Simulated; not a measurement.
Ce: single-point calculation

Ce (Fm-3m, 1 atom in the cell), computed with DFT PBE, scalar-relativistic, plane waves, PAW, no spin polarisation.

The structure derives from an entry of the Crystallography Open Database. Figures and captions count atoms from 1; the log counts them from 0 in places.

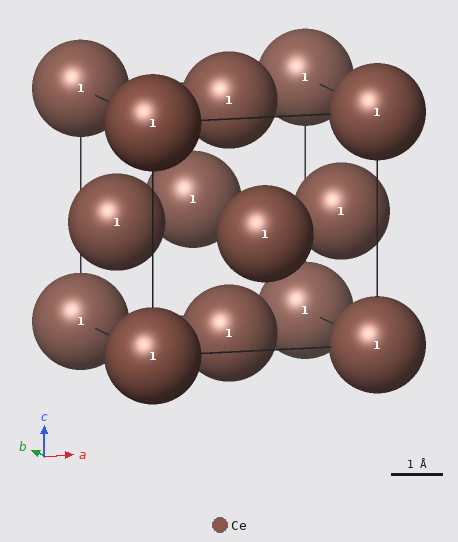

*The input geometry (spheres-only view of the cell 4 times as large as that of the calculation, set on its symmetry axes, seen slightly off an axis; atoms are numbered from 1 in the order of the input).*

**The input**
```yaml
crystal:
  lattice:
    - [0.0, 2.3333892847, 2.3333892847]
    - [2.3333892847, 0.0, 2.3333892847]
    - [2.3333892847, 2.3333892847, 0.0]
  atoms:
    - { symbol: Ce, position: [0.0, 0.0, 0.0] }
basis:
  ecutwfc: 420
  ecutrho_ratio: 4
kpoints:
  mp_grid: { grid: [16, 16, 16] }
hamiltonian:
  xc: pbe
scf:
  occupations: { method: gaussian, width: 0.05 }
output:
  forces: true
  stress: true
  eigenvalues: true
```

Run on 2 threads of Arm Neoverse V1, 24 GiB of memory available, shared host.

Run as:
```bash
dft run input.yaml --threads 2 --pin off --max-ram 5120MiB --backend cpu --events-out ev --progress --plain --runs-dir out
```

**What the program printed**
```
band count auto-derived: 16 (N_el = 12.0; filled up to band 6; 10 by the electrons, moments and atoms)
Engine: dft, aarch64-unknown-linux-gnu
Pseudopotentials: kind: paw
Pseudopotential: Ce, paw, valence charge 12, recommended cutoff 420 eV (normal), Ce.paw
Functional definition: PBE
  parameter kappa = 0.804
  parameter beta = 0.06672455060314922
  exchange = pbe_x(kappa = kappa, mu = beta*pi^2/3)
  correlation = pbe_c(beta = beta)
Crystal: 1 atoms, lattice volume = 25.409 Å³
Basis set: ecut = 420 eV, 531 PW (Γ), exchange–correlation on 48×48×48 points (8 copies of the dense FFT grid, shifted against one another)
Bands: 16, of which v1, the nominal top of the filled ones, is band 6 counted from 1 (5 counted from 0)
Symmetry: 48 space group operations
Space group: Fm-3m (ITA 225), of the structure as read, at distance tolerance 2.9e-5 Å
k-points: 145 of 4096
Non-local potential: Ce, projectors of the file, l = 0: 3, l = 1: 2, l = 2: 2, l = 3: 3
PAW form: soft (Blöchl's): semilocal exchange-correlation on the pseudo side does not see the compensation charge
PAW one-centre angular grid: Ce, 590 points (default); XC on 64 Gauss nodes
Initial density: superposition of atomic densities (neutral atoms: chi_scale 0, normalization atom), corrected by the library's trained network
Initial wavefunctions: pseudopotential atomic-orbital guess
Functional: x = pbe(κ = 0.804, μ = 0.2195149727645171), c = pbe(β = 0.06672455060314922)
SCF iter   1: F=—  HF=-6575.585909 eV  |F-HF|=—  |Δ(HF+E_count)|=         —  Δρ=1.19e-2  dr2=2.41e-2  ethr=1.77e-3  ⟨swp⟩=6.0  Hψ=13514  notcnv=0
preconditioner: auto → none  [metal: Δε(μ)=0.009 eV  Ē_g=12.756 eV  σ=0.050 eV  W_gap=0.10  n_scr=8 (ndim 8)  ℏωp=23.3 eV  f_vac=0.006  D(μ)=2.80/eV (n_scr^D=50)  sad-step TF]
SCF iter   2: F=—  HF=-6575.590103 eV  |F-HF|=—  |Δ(HF+E_count)|=   4.19e-3  Δρ=7.68e-3  dr2=1.11e-2  ethr=2.01e-4  ⟨swp⟩=2.0  Hψ=4135  notcnv=0  defer=2
SCF iter   3: F=—  HF=-6575.591336 eV  |F-HF|=—  |Δ(HF+E_count)|=   1.23e-3  Δρ=8.38e-4  dr2=1.73e-4  ethr=9.22e-5  ⟨swp⟩=2.1  Hψ=3318  notcnv=0  defer=2
SCF iter   4: F=—  HF=-6575.591308 eV  |F-HF|=—  |Δ(HF+E_count)|=   2.78e-5  Δρ=3.77e-5  dr2=2.90e-7  ethr=1.44e-6  ⟨swp⟩=2.0  Hψ=2580  notcnv=0  defer=2
SCF iter   5: F=—  HF=-6575.591310 eV  |F-HF|=—  |Δ(HF+E_count)|=   1.70e-6  Δρ=2.55e-5  dr2=1.25e-7  ethr=2.42e-9  ⟨swp⟩=2.3  Hψ=3076  notcnv=0  defer=2
SCF iter   6: F=-6575.591310 eV  HF=-6575.591310 eV  |F-HF|=7.09e-11  |Δ(HF+E_count)|=   5.14e-9  Δρ=3.50e-6  dr2=1.45e-9  ethr=8.33e-10  ⟨swp⟩=8.8  Hψ=11444  notcnv=0
SCF 1 converged in 6 iterations: F = -6575.591310 eV  dr2 = 1.45e-9
  greatest PAW one-centre occupation: 0.980 electrons in one spin orbital (limit 2), on the Ce atom at site 0 (counted from 0), in its partial waves of l = 0
```

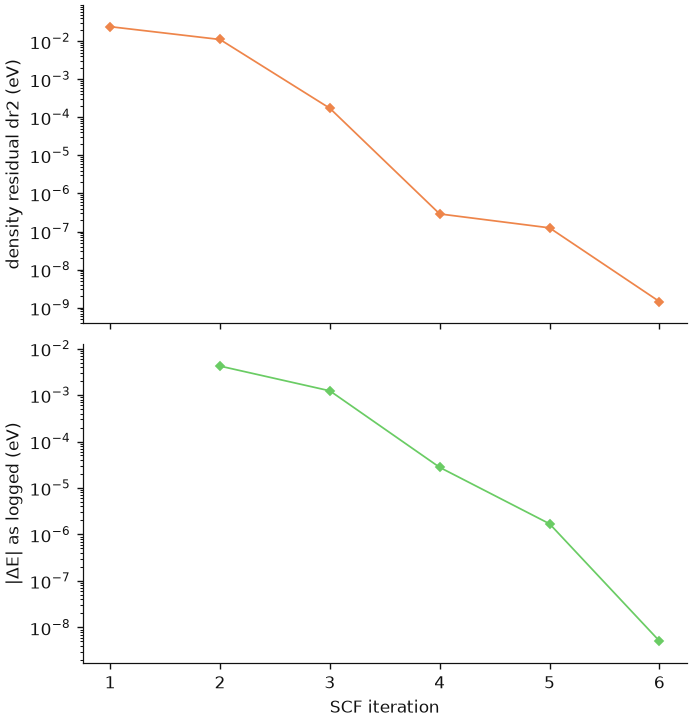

*Convergence of the self-consistent field: density residual dr2 and size of the energy change against the SCF iteration.*

The residual falls at every step.

```
SCF converged after 6 iterations
Free energy (F): -6575.591310 eV
Harris-Foulkes:  -6575.591310 eV  (|F-HF|=7.09e-11)
Internal energy: -6575.587964 eV  (E = F + TS)
E sigma→0 (E₀):  -6575.589637 eV
Entropy (-TS):   -0.003346 eV (-3.346 meV/atom)
Fermi energy:    17.172501 eV
--- Per-component energies (eV) ---
  E_band       = 30.039527
  E_kinetic    = 375.008852
  E_local      = -285.965717  (includes V_loc(G=0)·N_el)
  E_nonlocal   = -41.100597
  E_hartree    = 98.452897
  E_xc         = -224.692581
  E_vxc        = -249.967888  (∫ρ·V_xc dr)
  E_paw        = -5478.714964  (= ΣΔE_a)
  E_vpaw       = 35.158850  (= ΣTr[D̂ρ^β])
  E_aug_tail   = 0.000000  (compensation charges beyond the density's cutoff)
  E_ewald      = -1018.575854
  E_smearing   = -0.003346  (= −TS)
  E_closure    = 0.000000  (closes the sum)
  Σ components = -6575.591310   (vs F -6575.591310, Δ=0.00e0)
--- Forces (eV/Å), atoms counted from 1 ---
  atom   1  Ce    -0.00000000     0.00000000     0.00000000
  max |Σ_I F_I| component: 4.62e-33 eV/Å
--- Stress (GPa, compression-positive) ---
        1.768492      -0.000000       0.000000
       -0.000000       1.768492      -0.000000
        0.000000      -0.000000       1.768492
  P = ⅓ Tr σ = 1.7685 GPa (17.685 kbar)
--- Band table (eV; the first three rows and the last of 145) ---
  k-point 0: bands = ["-17.6641", "1.3453", "1.3453", "1.3453", "14.3784", "16.8920", "17.5423", "17.5423", "17.5423", "18.3629", "18.3629", "18.3629", "18.8373", "18.8373", "18.8373", "22.4174"]
  k-point 1: bands = ["-17.6427", "1.1971", "1.3291", "1.3291", "14.5676", "16.8357", "17.5251", "17.5488", "17.5488", "18.2299", "18.2299", "18.3639", "18.8505", "19.0400", "19.0400", "22.3386"]
  k-point 2: bands = ["-17.5811", "0.7933", "1.2836", "1.2836", "15.0434", "16.7319", "17.4751", "17.5689", "17.5689", "18.0471", "18.0471", "18.3666", "18.9061", "19.3825", "19.3825", "22.1923"]
  k-point 144: bands = ["-16.8487", "-0.7792", "-0.7792", "0.0816", "15.8875", "17.1773", "17.1773", "17.3662", "17.8770", "17.8770", "18.0936", "18.2500", "19.0216", "19.0216", "21.6251", "26.3802"]
```

**Key numbers**

| quantity | value |
| --- | --- |
| outcome | converged |
| space group (tolerance 0.01 Å) | Fm-3m (225) |
| electrons treated | 12 |
| free energy | −6575.5913 eV |
| Fermi energy | 17.173 eV |
| gap on the k-point mesh | none (metallic) |
| pressure | 1.77 GPa |
| largest force (length of the vector) | under 0.001 eV/Å |
| wall time | 1.6 s (CPU time 3.1 s) |
| peak memory | 0.34 GiB |

The f shell of Ce is treated without spin polarisation, U or localised f states, so volume, moduli and energies can differ much from those of the real material.
